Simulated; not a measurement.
# LaZrN2: one candidate of a structure search, part 2 of 3

Where does this trial cell of LaZrN2 go when cell and atoms are let free?

DFT PBE, scalar-relativistic, plane waves, PAW.

## (3) Rough relaxation on the coarse mesh

File input.yaml:

```yaml
crystal:
  lattice:
    - [3.47664271, 0.0, 0.0]
    - [-1.73832135, 3.0108609, 0.0]
    - [0.0, 0.0, 6.72422184]
  atoms:
    - { symbol: La, position: [0.0, 0.0, 0.0] }
    - { symbol: Zr, position: [0.0, 0.0, 0.5] }
    - { symbol: "N", position: [0.66666667, 0.33333333, 0.68330264] }
    - { symbol: "N", position: [0.33333333, 0.66666667, 0.31669736] }
basis:
  ecutwfc: 420
kpoints:
  mp_grid: { grid: [6, 6, 4] }
hamiltonian:
  xc: pbe
scf:
  occupations: { method: gaussian, width: 0.1 }
  lower_state_search: "off"
output:
  forces: true
  stress: true
  eigenvalues: true
relax:
  adjacent_minimum: "off"
  f_tol: 0.04
  max_steps: 70
  cell: { stress_tol: 0.4 }
```

Command:

```bash
> dft run input.yaml --threads 1 --pin off --max-ram 2560MiB --backend cpu --events-out ev --progress --plain --runs-dir out
```

Log:

```text
Warning: RAYON_NUM_THREADS=1 ignored (pool sized by the plan → 1); use --threads N
Engine: dft, x86_64-unknown-linux-gnu
Pseudopotentials: kind: paw
Pseudopotential: La, paw, valence charge 11, recommended cutoff 420 eV (normal), La.paw
Pseudopotential: Zr, paw, valence charge 12, recommended cutoff 420 eV (normal), Zr.paw
Pseudopotential: N, paw, valence charge 5, recommended cutoff 420 eV (normal), N.paw
Functional definition: PBE
  parameter kappa = 0.804
  parameter beta = 0.06672455060314922
  exchange = pbe_x(kappa = kappa, mu = beta*pi^2/3)
  correlation = pbe_c(beta = beta)
Crystal: 4 atoms, lattice volume = 70.387 Å³
Basis set: ecut = 420 eV, 1373 PW (Γ), exchange–correlation on 48×48×90 points (8 copies of the dense FFT grid, shifted against one another)
Bands: 21, of which v1, the nominal top of the filled ones, is band 17 counted from 1 (16 counted from 0)
Symmetry: 12 space group operations
Space group: P-3m1 (ITA 164), of the structure as read, at distance tolerance 4.1e-5 Å
k-points: 24 of 144
Non-local potential: La, projectors of the file, l = 0: 3, l = 1: 2, l = 2: 2, l = 3: 3
Non-local potential: Zr, projectors of the file, l = 0: 3, l = 1: 2, l = 2: 2, l = 3: 2
Non-local potential: N, projectors of the file, l = 0: 2, l = 1: 2, l = 2: 1
PAW form: soft (Blöchl's): semilocal exchange-correlation on the pseudo side does not see the compensation charge
PAW one-centre angular grid: La, 590 points (default); XC on 64 Gauss nodes
PAW one-centre angular grid: Zr, 590 points (default); XC on 64 Gauss nodes
PAW one-centre angular grid: N, 110 points (default); XC on 64 Gauss nodes
Initial density: superposition of atomic densities (neutral atoms: chi_scale 0, normalization atom), corrected by the library's trained network
Initial wavefunctions: pseudopotential atomic-orbital guess
Functional: x = pbe(κ = 0.804, μ = 0.2195149727645171), c = pbe(β = 0.06672455060314922)
SCF iter   1: F=—  HF=-11206.052602 eV  |F-HF|=—  |Δ(HF+E_count)|=         —  Δρ=4.74e-3  dr2=9.47e-2  ethr=1.77e-3  ⟨swp⟩=4.0  Hψ=2102  notcnv=0
preconditioner: auto → Kerker (q_TF=auto, 2.405 Å⁻¹)  [metal: Δε(μ)=0.019 eV  Ē_g=9.473 eV  σ=0.100 eV  W_gap=0.11  n_scr=22 (ndim 8)  ℏωp=21.2 eV  f_vac=0.000  D(μ)=2.79/eV (n_scr^D=22)]
SCF iter   2: F=—  HF=-11206.043533 eV  |F-HF|=—  |Δ(HF+E_count)|=   9.07e-3  Δρ=2.91e-3  dr2=3.30e-2  ethr=2.87e-4  ⟨swp⟩=2.0  Hψ=772  notcnv=0  defer=3
SCF iter   3: F=—  HF=-11206.039552 eV  |F-HF|=—  |Δ(HF+E_count)|=   3.98e-3  Δρ=2.51e-3  dr2=8.20e-3  ethr=1.00e-4  ⟨swp⟩=2.0  Hψ=755  notcnv=0  defer=3
SCF iter   4: F=—  HF=-11206.038189 eV  |F-HF|=—  |Δ(HF+E_count)|=   1.36e-3  Δρ=5.92e-4  dr2=3.41e-4  ethr=2.48e-5  ⟨swp⟩=2.0  Hψ=696  notcnv=0  defer=3
SCF iter   5: F=—  HF=-11206.038128 eV  |F-HF|=—  |Δ(HF+E_count)|=   6.07e-5  Δρ=1.77e-4  dr2=3.68e-5  ethr=1.03e-6  ⟨swp⟩=2.2  Hψ=864  notcnv=0  defer=3
SCF iter   6: F=—  HF=-11206.038129 eV  |F-HF|=—  |Δ(HF+E_count)|=   8.72e-7  Δρ=4.99e-5  dr2=4.82e-6  ethr=1.12e-7  ⟨swp⟩=2.1  Hψ=726  notcnv=0  defer=2
SCF iter   7: F=—  HF=-11206.038129 eV  |F-HF|=—  |Δ(HF+E_count)|=   1.15e-7  Δρ=1.25e-5  dr2=1.58e-7  ethr=1.46e-8  ⟨swp⟩=2.0  Hψ=703  notcnv=0  defer=2
SCF iter   8: F=-11206.038130 eV  HF=-11206.038130 eV  |F-HF|=2.05e-9  |Δ(HF+E_count)|=   9.04e-8  Δρ=2.80e-6  dr2=7.16e-9  ethr=3.03e-10  ⟨swp⟩=6.8  Hψ=2301  notcnv=0
SCF 1 converged in 8 iterations: F = -11206.038130 eV  dr2 = 7.16e-9
relax step   1: F+E_penalty+E_count = -11206.03812953 eV  Δ(F+E_penalty+E_count) = +0.000e0 eV  max|allowed force component| = 3.725e-1 eV/Å  Δτ_max = 0.0000 Å  P = -16.806 GPa  Ω = 70.387 Å³  (8 SCF iters, dr2 threshold 1.00e-7 eV, accepted)
Crystal: 4 atoms, lattice volume = 62.741 Å³
Basis set: ecut = 420 eV, 1221 PW (Γ), exchange–correlation on 48×48×90 points (8 copies of the dense FFT grid, shifted against one another)
Initial density: handed on by an earlier stage of this run
Initial wavefunctions: those handed on with the density
iter 1 solved again at ethr=3.88e-4 eV; its pass at ethr=3.10e-3 eV (dr2=1.28e-1 eV) is discarded
SCF iter   1: F=—  HF=-11206.726499 eV  |F-HF|=—  |Δ(HF+E_count)|=         —  Δρ=1.18e-2  dr2=1.32e-1  ethr=3.88e-4  ⟨swp⟩=2.0  Hψ=3811  notcnv=0
preconditioner: auto → Kerker (q_TF=auto, 2.451 Å⁻¹)  [metal: Δε(μ)=0.055 eV  Ē_g=9.839 eV  σ=0.100 eV  W_gap=0.30  n_scr=22 (ndim 8)  ℏωp=22.5 eV  f_vac=0.000  D(μ)=2.27/eV (n_scr^D=22)]
SCF iter   2: F=—  HF=-11206.704902 eV  |F-HF|=—  |Δ(HF+E_count)|=   2.16e-2  Δρ=4.44e-3  dr2=2.88e-2  ethr=3.88e-4  ⟨swp⟩=2.0  Hψ=738  notcnv=0
SCF iter   3: F=—  HF=-11206.702049 eV  |F-HF|=—  |Δ(HF+E_count)|=   2.85e-3  Δρ=2.67e-3  dr2=1.19e-2  ethr=8.71e-5  ⟨swp⟩=1.9  Hψ=668  notcnv=0
SCF iter   4: F=—  HF=-11206.700164 eV  |F-HF|=—  |Δ(HF+E_count)|=   1.89e-3  Δρ=4.60e-4  dr2=1.64e-4  ethr=3.61e-5  ⟨swp⟩=2.0  Hψ=694  notcnv=0
SCF iter   5: F=—  HF=-11206.700215 eV  |F-HF|=—  |Δ(HF+E_count)|=   5.17e-5  Δρ=1.38e-4  dr2=1.44e-5  ethr=4.98e-7  ⟨swp⟩=2.6  Hψ=892  notcnv=0
SCF iter   6: F=—  HF=-11206.700221 eV  |F-HF|=—  |Δ(HF+E_count)|=   5.62e-6  Δρ=3.40e-5  dr2=9.98e-7  ethr=4.36e-8  ⟨swp⟩=2.4  Hψ=776  notcnv=0
SCF iter   7: F=-11206.700221 eV  HF=-11206.700221 eV  |F-HF|=1.37e-8  |Δ(HF+E_count)|=   1.49e-7  Δρ=8.05e-6  dr2=7.50e-8  ethr=1.21e-9  ⟨swp⟩=8.1  Hψ=2592  notcnv=0
SCF 2 converged in 7 iterations: F = -11206.700221 eV  dr2 = 7.50e-8
relax step   2: F+E_penalty+E_count = -11206.70022115 eV  Δ(F+E_penalty+E_count) = -6.621e-1 eV  max|allowed force component| = 3.603e-1 eV/Å  Δτ_max = 0.0665 Å  P = -5.647 GPa  Ω = 62.741 Å³  energy of the carried Pulay correction = +1.308e-2 eV  (7 SCF iters, dr2 threshold 4.00e-7 eV, accepted)
Crystal: 4 atoms, lattice volume = 59.129 Å³
Basis set: ecut = 420 eV, 1161 PW (Γ), exchange–correlation on 48×48×90 points (8 copies of the dense FFT grid, shifted against one another)
iter 1 solved again at ethr=2.30e-4 eV; its pass at ethr=3.10e-3 eV (dr2=7.60e-2 eV) is discarded
SCF iter   1: F=—  HF=-11206.778128 eV  |F-HF|=—  |Δ(HF+E_count)|=         —  Δρ=1.02e-2  dr2=7.86e-2  ethr=2.30e-4  ⟨swp⟩=1.2  Hψ=3906  notcnv=0
preconditioner: auto → Resta (q_TF=auto, 2.476 Å⁻¹)  ε∞=6.3  [insulator: Δε(μ)=0.126 eV  Ē_g=10.098 eV  σ=0.100 eV  W_gap=0.60  n_scr=22 (ndim 8)  ℏωp=23.2 eV  f_vac=0.000  D(μ)=1.63/eV (n_scr^D=10)  ε∞_Penn≈6.3]
SCF iter   2: F=—  HF=-11206.762427 eV  |F-HF|=—  |Δ(HF+E_count)|=   1.57e-2  Δρ=4.84e-3  dr2=1.68e-2  ethr=2.30e-4  ⟨swp⟩=2.0  Hψ=760  notcnv=0
SCF iter   3: F=—  HF=-11206.759252 eV  |F-HF|=—  |Δ(HF+E_count)|=   3.18e-3  Δρ=2.52e-3  dr2=5.09e-3  ethr=5.11e-5  ⟨swp⟩=2.2  Hψ=826  notcnv=0
SCF iter   4: F=—  HF=-11206.758230 eV  |F-HF|=—  |Δ(HF+E_count)|=   1.02e-3  Δρ=4.09e-4  dr2=7.04e-5  ethr=1.54e-5  ⟨swp⟩=2.5  Hψ=846  notcnv=0
SCF iter   5: F=—  HF=-11206.758235 eV  |F-HF|=—  |Δ(HF+E_count)|=   4.92e-6  Δρ=7.21e-5  dr2=4.54e-6  ethr=2.13e-7  ⟨swp⟩=2.2  Hψ=860  notcnv=0
SCF iter   6: F=—  HF=-11206.758236 eV  |F-HF|=—  |Δ(HF+E_count)|=   1.33e-6  Δρ=2.89e-5  dr2=1.07e-6  ethr=1.21e-9  ⟨swp⟩=8.5  Hψ=2990  notcnv=0
SCF iter   7: F=-11206.758236 eV  HF=-11206.758236 eV  |F-HF|=7.29e-9  |Δ(HF+E_count)|=   1.14e-7  Δρ=6.94e-6  dr2=3.97e-8  ethr=1.21e-9  ⟨swp⟩=5.8  Hψ=2256  notcnv=0
SCF 3 converged in 7 iterations: F = -11206.758236 eV  dr2 = 3.97e-8
relax step   3: F+E_penalty+E_count = -11206.75823611 eV  Δ(F+E_penalty+E_count) = -5.801e-2 eV  max|allowed force component| = 2.271e-1 eV/Å  Δτ_max = 0.0521 Å  P = +3.562 GPa  Ω = 59.129 Å³  energy of the carried Pulay correction = +1.979e-2 eV  (7 SCF iters, dr2 threshold 4.00e-7 eV, accepted)
Crystal: 4 atoms, lattice volume = 60.303 Å³
Basis set: ecut = 420 eV, 1185 PW (Γ), exchange–correlation on 48×48×90 points (8 copies of the dense FFT grid, shifted against one another)
iter 1 solved again at ethr=3.98e-5 eV; its pass at ethr=3.10e-3 eV (dr2=1.31e-2 eV) is discarded
SCF iter   1: F=—  HF=-11206.791488 eV  |F-HF|=—  |Δ(HF+E_count)|=         —  Δρ=4.11e-3  dr2=1.33e-2  ethr=3.98e-5  ⟨swp⟩=1.2  Hψ=3857  notcnv=0
preconditioner: auto → Kerker (q_TF=auto, 2.467 Å⁻¹)  [metal: Δε(μ)=0.079 eV  Ē_g=9.955 eV  σ=0.100 eV  W_gap=0.41  n_scr=22 (ndim 8)  ℏωp=22.9 eV  f_vac=0.000  D(μ)=1.90/eV (n_scr^D=10)]
SCF iter   2: F=—  HF=-11206.789022 eV  |F-HF|=—  |Δ(HF+E_count)|=   2.47e-3  Δρ=1.77e-3  dr2=2.52e-3  ethr=3.98e-5  ⟨swp⟩=2.0  Hψ=661  notcnv=0
SCF iter   3: F=—  HF=-11206.788542 eV  |F-HF|=—  |Δ(HF+E_count)|=   4.80e-4  Δρ=9.70e-4  dr2=8.67e-4  ethr=7.65e-6  ⟨swp⟩=2.2  Hψ=740  notcnv=0
SCF iter   4: F=—  HF=-11206.788350 eV  |F-HF|=—  |Δ(HF+E_count)|=   1.92e-4  Δρ=1.90e-4  dr2=1.67e-5  ethr=2.63e-6  ⟨swp⟩=2.6  Hψ=834  notcnv=0
SCF iter   5: F=—  HF=-11206.788339 eV  |F-HF|=—  |Δ(HF+E_count)|=   1.15e-5  Δρ=3.66e-5  dr2=6.91e-7  ethr=5.06e-8  ⟨swp⟩=2.4  Hψ=874  notcnv=0
SCF iter   6: F=-11206.788339 eV  HF=-11206.788339 eV  |F-HF|=2.94e-8  |Δ(HF+E_count)|=   5.95e-7  Δρ=9.11e-6  dr2=4.92e-8  ethr=1.21e-9  ⟨swp⟩=7.8  Hψ=2577  notcnv=0
SCF 4 converged in 6 iterations: F = -11206.788339 eV  dr2 = 4.92e-8
relax step   4: F+E_penalty+E_count = -11206.78833926 eV  Δ(F+E_penalty+E_count) = -3.010e-2 eV  max|allowed force component| = 3.045e-2 eV/Å  Δτ_max = 0.0051 Å  P = -0.322 GPa  Ω = 60.303 Å³  energy of the carried Pulay correction = +1.757e-2 eV  (6 SCF iters, dr2 threshold 4.00e-7 eV, accepted)
Initial wavefunctions: pseudopotential atomic-orbital guess (no wavefunctions were taken with the density)
iter 1 solved again at ethr=4.82e-8 eV; its pass at ethr=3.10e-3 eV (dr2=1.59e-5 eV) is discarded
SCF iter   1: F=—  HF=-11206.780134 eV  |F-HF|=—  |Δ(HF+E_count)|=         —  Δρ=4.20e-4  dr2=1.53e-5  ethr=4.82e-8  ⟨swp⟩=3.8  Hψ=3753  notcnv=0
preconditioner: auto → Kerker (q_TF=auto, 2.467 Å⁻¹)  [metal: Δε(μ)=0.077 eV  Ē_g=9.981 eV  σ=0.100 eV  W_gap=0.40  n_scr=22 (ndim 8)  ℏωp=22.9 eV  f_vac=0.000  D(μ)=1.85/eV (n_scr^D=10)]
SCF iter   2: F=—  HF=-11206.780150 eV  |F-HF|=—  |Δ(HF+E_count)|=   1.66e-5  Δρ=2.15e-4  dr2=4.39e-6  ethr=4.64e-8  ⟨swp⟩=2.0  Hψ=700  notcnv=0
SCF iter   3: F=—  HF=-11206.780165 eV  |F-HF|=—  |Δ(HF+E_count)|=   1.47e-5  Δρ=8.56e-5  dr2=4.87e-7  ethr=1.33e-8  ⟨swp⟩=2.0  Hψ=648  notcnv=0
SCF iter   4: F=—  HF=-11206.780167 eV  |F-HF|=—  |Δ(HF+E_count)|=   2.04e-6  Δρ=3.24e-6  dr2=2.45e-9  ethr=7.76e-12  ⟨swp⟩=4.8  Hψ=2464  notcnv=0
SCF iter   5: F=-11206.780167 eV  HF=-11206.780167 eV  |F-HF|=1.06e-10  |Δ(HF+E_count)|=   3.04e-9  Δρ=5.23e-7  dr2=2.01e-10  ethr=7.42e-12  ⟨swp⟩=2.7  Hψ=1833  notcnv=0
SCF 5 converged in 5 iterations: F = -11206.780167 eV  dr2 = 2.01e-10
relax step   5: F+E_penalty+E_count = -11206.78016680 eV  Δ(F+E_penalty+E_count) = +8.172e-3 eV  max|allowed force component| = 2.997e-2 eV/Å  Δτ_max = 0.0000 Å  P = -0.577 GPa  Ω = 60.303 Å³  stress off target by 5.85e-1 GPa  SCF on the basis re-selected at this cell (its energy is not comparable with the rows above)  (5 SCF iters)
basis re-selected at this cell: Δ(F+E_penalty+E_count) = +8.172e-3 eV, ΔP = -0.255 GPa vs the last step (what re-selecting the basis moved, of the pressure what is left beyond the Pulay correction that the steps carried, after the strain that the cell walked since its last selection, with what the two solves' SCF thresholds leave and, on support functions, any second-order correction that the steps lacked; it is no measure of the basis error at this ecutwfc). This SCF's stress stands 5.85e-1 GPa from its target on what of the cell is left free (relax.cell.stress_tol is 4.00e-1 GPa) and its largest allowed force component is 3.00e-2 eV/Å (relax.f_tol is 4.00e-2 eV/Å): not within both, so this SCF does not close the relaxation
Crystal: 4 atoms, lattice volume = 60.123 Å³
iter 1 solved again at ethr=5.97e-7 eV; its pass at ethr=3.10e-3 eV (dr2=1.97e-4 eV) is discarded
SCF iter   1: F=—  HF=-11206.780967 eV  |F-HF|=—  |Δ(HF+E_count)|=         —  Δρ=4.49e-4  dr2=1.76e-4  ethr=5.97e-7  ⟨swp⟩=2.5  Hψ=3402  notcnv=0
preconditioner: auto → Kerker (q_TF=auto, 2.469 Å⁻¹)  [metal: Δε(μ)=0.084 eV  Ē_g=9.992 eV  σ=0.100 eV  W_gap=0.43  n_scr=22 (ndim 8)  ℏωp=23.0 eV  f_vac=0.000  D(μ)=1.85/eV (n_scr^D=10)]
SCF iter   2: F=—  HF=-11206.780916 eV  |F-HF|=—  |Δ(HF+E_count)|=   5.04e-5  Δρ=1.30e-4  dr2=2.62e-5  ethr=5.34e-7  ⟨swp⟩=2.0  Hψ=699  notcnv=0
SCF iter   3: F=—  HF=-11206.780914 eV  |F-HF|=—  |Δ(HF+E_count)|=   2.48e-6  Δρ=7.84e-5  dr2=1.09e-5  ethr=7.95e-8  ⟨swp⟩=1.1  Hψ=509  notcnv=0
SCF iter   4: F=-11206.780912 eV  HF=-11206.780912 eV  |F-HF|=6.77e-8  |Δ(HF+E_count)|=   1.58e-6  Δρ=1.66e-5  dr2=2.57e-7  ethr=1.21e-9  ⟨swp⟩=5.3  Hψ=2608  notcnv=0
SCF 6 converged in 4 iterations: F = -11206.780912 eV  dr2 = 2.57e-7
relax step   6: F+E_penalty+E_count = -11206.78091218 eV  Δ(F+E_penalty+E_count) = -7.454e-4 eV  max|allowed force component| = 5.830e-3 eV/Å  Δτ_max = 0.0015 Å  P = -0.073 GPa  Ω = 60.123 Å³  energy of the carried Pulay correction = +3.239e-4 eV  (4 SCF iters, dr2 threshold 4.00e-7 eV, accepted)
iter 1 solved again at ethr=1.87e-8 eV; its pass at ethr=3.10e-3 eV (dr2=6.18e-6 eV) is discarded
SCF iter   1: F=—  HF=-11206.780647 eV  |F-HF|=—  |Δ(HF+E_count)|=         —  Δρ=2.06e-5  dr2=2.75e-7  ethr=1.87e-8  ⟨swp⟩=4.3  Hψ=3963  notcnv=0
preconditioner: auto → Kerker (q_TF=auto, 2.469 Å⁻¹)  [metal: Δε(μ)=0.083 eV  Ē_g=9.990 eV  σ=0.100 eV  W_gap=0.43  n_scr=22 (ndim 8)  ℏωp=23.0 eV  f_vac=0.000  D(μ)=1.85/eV (n_scr^D=10)]
SCF iter   2: F=—  HF=-11206.780628 eV  |F-HF|=—  |Δ(HF+E_count)|=   1.94e-5  Δρ=1.32e-5  dr2=1.53e-7  ethr=8.33e-10  ⟨swp⟩=1.7  Hψ=573  notcnv=0
SCF iter   3: F=—  HF=-11206.780628 eV  |F-HF|=—  |Δ(HF+E_count)|=   2.14e-8  Δρ=6.93e-6  dr2=4.21e-8  ethr=4.63e-10  ⟨swp⟩=2.0  Hψ=654  notcnv=0
SCF iter   4: F=-11206.780628 eV  HF=-11206.780628 eV  |F-HF|=7.11e-10  |Δ(HF+E_count)|=   6.63e-9  Δρ=2.13e-6  dr2=1.57e-9  ethr=7.76e-12  ⟨swp⟩=4.3  Hψ=2291  notcnv=0
SCF 7 converged in 4 iterations: F = -11206.780628 eV  dr2 = 1.57e-9
relax step   7: F+E_penalty+E_count = -11206.78062762 eV  Δ(F+E_penalty+E_count) = +2.846e-4 eV  max|allowed force component| = 5.964e-3 eV/Å  Δτ_max = 0.0000 Å  P = -0.079 GPa  Ω = 60.123 Å³  stress off target by 1.10e-1 GPa  SCF on the basis re-selected at this cell (its energy is not comparable with the rows above)  (4 SCF iters)
basis re-selected at this cell: Δ(F+E_penalty+E_count) = +2.846e-4 eV, ΔP = -0.006 GPa vs the last step (what re-selecting the basis moved, of the pressure what is left beyond the Pulay correction that the steps carried, after the strain that the cell walked since its last selection, with what the two solves' SCF thresholds leave and, on support functions, any second-order correction that the steps lacked; it is no measure of the basis error at this ecutwfc). This SCF's stress stands 1.10e-1 GPa from its target on what of the cell is left free (relax.cell.stress_tol is 4.00e-1 GPa) and its largest allowed force component is 5.96e-3 eV/Å (relax.f_tol is 4.00e-2 eV/Å): within both
SCF converged after 4 iterations
Free energy (F): -11206.780628 eV
Harris-Foulkes:  -11206.780628 eV  (|F-HF|=7.11e-10)
Internal energy: -11206.771358 eV  (E = F + TS)
E sigma→0 (E₀):  -11206.775993 eV
Entropy (-TS):   -0.009269 eV (-2.317 meV/atom)
Fermi energy:    14.584248 eV
--- Per-component energies (eV) ---
  E_band       = -31.143420
  E_kinetic    = 788.688363
  E_local      = -1173.105744  (includes V_loc(G=0)·N_el)
  E_nonlocal   = 263.962209
  E_hartree    = 382.526807
  E_xc         = -424.521121
  E_vxc        = -495.750538  (∫ρ·V_xc dr)
  E_paw        = -8623.479065  (= ΣΔE_a)
  E_vpaw       = -179.991577  (= ΣTr[D̂ρ^β])
  E_aug_tail   = 0.000195  (compensation charges beyond the density's cutoff)
  E_ewald      = -2420.843003
  E_smearing   = -0.009269  (= −TS)
  E_closure    = -0.000000  (closes the sum)
  Σ components = -11206.780628   (vs F -11206.780628, Δ=0.00e0)
--- Forces (eV/Å), atoms counted from 1 ---
  atom   1  La     0.00000000     0.00000000     0.00000000
  atom   2  Zr     0.00000000    -0.00000000     0.00000000
  atom   3  N      0.00000000    -0.00000000    -0.00596384
  atom   4  N     -0.00000000     0.00000000     0.00596384
  max |Σ_I F_I| component: 3.70e-17 eV/Å
--- Stress (GPa, compression-positive) ---
       -0.110454      -0.000000      -0.000000
       -0.000000      -0.110454      -0.000000
       -0.000000      -0.000000      -0.017515
  P = ⅓ Tr σ = -0.0795 GPa (-0.795 kbar)
--- Band table (eV; the first three rows and the last of 24) ---
  k-point 0: bands = ["-34.4958", "-17.9072", "-12.7300", "-12.2621", "-12.2621", "-2.3304", "-0.3063", "-0.3063", "0.4369", "2.8253", "9.7682", "10.9312", "10.9312", "13.1621", "13.2195", "13.4020", "13.4020", "16.2101", "16.2101", "16.2896", "16.7455"]
  k-point 1: bands = ["-34.4957", "-17.9139", "-12.7037", "-12.2620", "-12.2620", "-2.5308", "-0.3084", "-0.3084", "0.8569", "2.4888", "10.1657", "11.0259", "11.0259", "12.4748", "13.1668", "13.1668", "13.9492", "16.2833", "16.2833", "16.2865", "16.7893"]
  k-point 2: bands = ["-34.4957", "-17.9205", "-12.6773", "-12.2619", "-12.2619", "-2.7050", "-0.3106", "-0.3106", "1.6545", "1.7540", "10.7565", "11.1368", "11.1368", "11.8133", "12.9335", "12.9335", "15.0585", "15.6010", "16.3407", "16.3507", "16.3507"]
  k-point 23: bands = ["-34.4267", "-17.3848", "-12.6893", "-12.6893", "-12.5183", "-2.4534", "-2.4534", "-1.3094", "1.6882", "1.6882", "10.2805", "10.2805", "11.5678", "11.5678", "11.9841", "12.2968", "16.4401", "16.4401", "16.5437", "16.6525", "17.2806"]
--- Relaxed structure (5 steps of the walk, 5 accepted, 2 SCFs on fresh bases) ---
  F+E_penalty+E_count = -11206.78062762 eV   max|allowed force component| = 5.964e-3 eV/Å   (the final SCF, on the basis selected at the relaxed cell)
  cell:  # Å, volume = 60.1228 Å³
    - [3.3480306613465607, -2.7799613299775564e-9, -1.4916281109388577e-17]
    - [-1.6740153282657633, 2.8994796067653166, 7.458140543968221e-18]
    - [-2.8849781725090573e-17, 2.822890936653649e-33, 6.193404943827371]
  atoms:
    - { symbol: La, position: [-2.8212879467391836e-34, -1.759067430428442e-34, 7.418412301374843e-68] }
    - { symbol: Zr, position: [0.0, 2.718558761166178e-34, 0.5000000000000001] }
    - { symbol: N, position: [0.6666666666666666, 0.3333333333333333, 0.701472934682592] }
    - { symbol: N, position: [0.33333333333333337, 0.6666666666666667, 0.29852706531740814] }
```

It took 20 s on 1 thread of Intel Xeon at 2.70GHz, shared host; peak memory 0.41 GiB.

The steps of the relaxation:

| step | E - E(step 1) (eV/cell) | largest force component (eV/Å) | pressure (GPa) | volume (Å³) |
| --- | --- | --- | --- | --- |
| 1 | 0.0000 | 0.3725 | -16.81 | 70.39 |
| 2 | -0.6621 | 0.3603 | -5.65 | 62.74 |
| 3 | -0.7201 | 0.2271 | 3.56 | 59.13 |
| 4 | -0.7502 | 0.0304 | -0.32 | 60.30 |
| 5 | -0.7420 | 0.0300 | -0.58 | 60.30 |
| 6 | -0.7428 | 0.0058 | -0.07 | 60.12 |
| 7 | -0.7425 | 0.0060 | -0.08 | 60.12 |

Step 1 is the start. Steps 5, 7 each repeat the geometry before them on a plane-wave basis chosen anew, so the energy can jump there without any move.

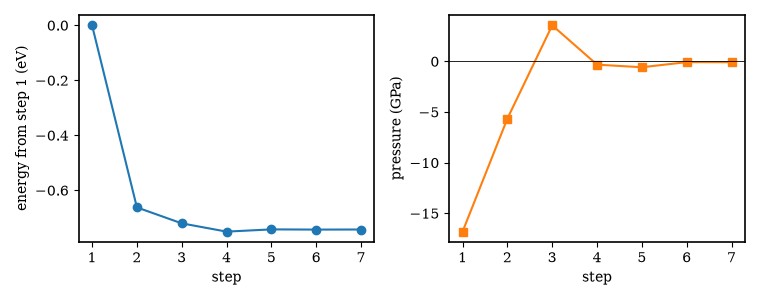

Energy and pressure along the relaxation.

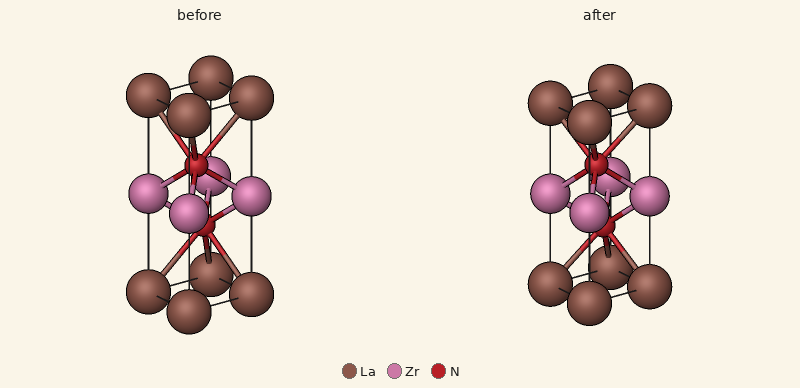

Before and after, at one scale.

|  | before | after | change |
| --- | --- | --- | --- |
| a (Å) | 3.477 | 3.348 | -3.7 % |
| b (Å) | 3.477 | 3.348 | -3.7 % |
| c (Å) | 6.724 | 6.193 | -7.9 % |
| volume (Å³/atom) | 17.60 | 15.03 | -14.6 % |
| shortest distance (Å) | 2.355 | 2.301 | -2.3 % |
| space group (0.01 Å) | P-3m1 | P-3m1 | same |

The run keeps the 12 symmetry operations of the start, so it could not have lowered the symmetry.

(Continued in part 3 of 3.)
